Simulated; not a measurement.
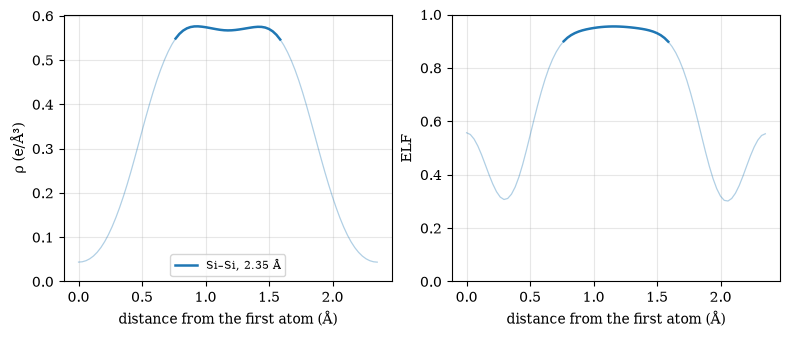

Figure. Si (cell with a defect). Valence charge density (pseudo) and electron localisation function along straight lines between neighbouring atoms. Thin, pale parts lie inside the atomic spheres.

These are results of DFT PBEsol, scalar-relativistic, plane waves, PAW, not measurements.

Core electrons are frozen (PAW), and the valence fields are smoothed inside the atomic spheres.

### What can be read from the curves?

Si–Si (2.35 Å): ρ is about 0.57 e/Å³ halfway; the ELF peaks at about 0.95 between the atoms.

The PBEsol relaxation behind this (31 atoms in its input) needed 18 s of wall time on 8 threads of Intel Xeon at 2.5 GHz (Skylake/Cascade Lake), with a peak memory of 0.98 GiB. The host was shared, and the program was a development build.
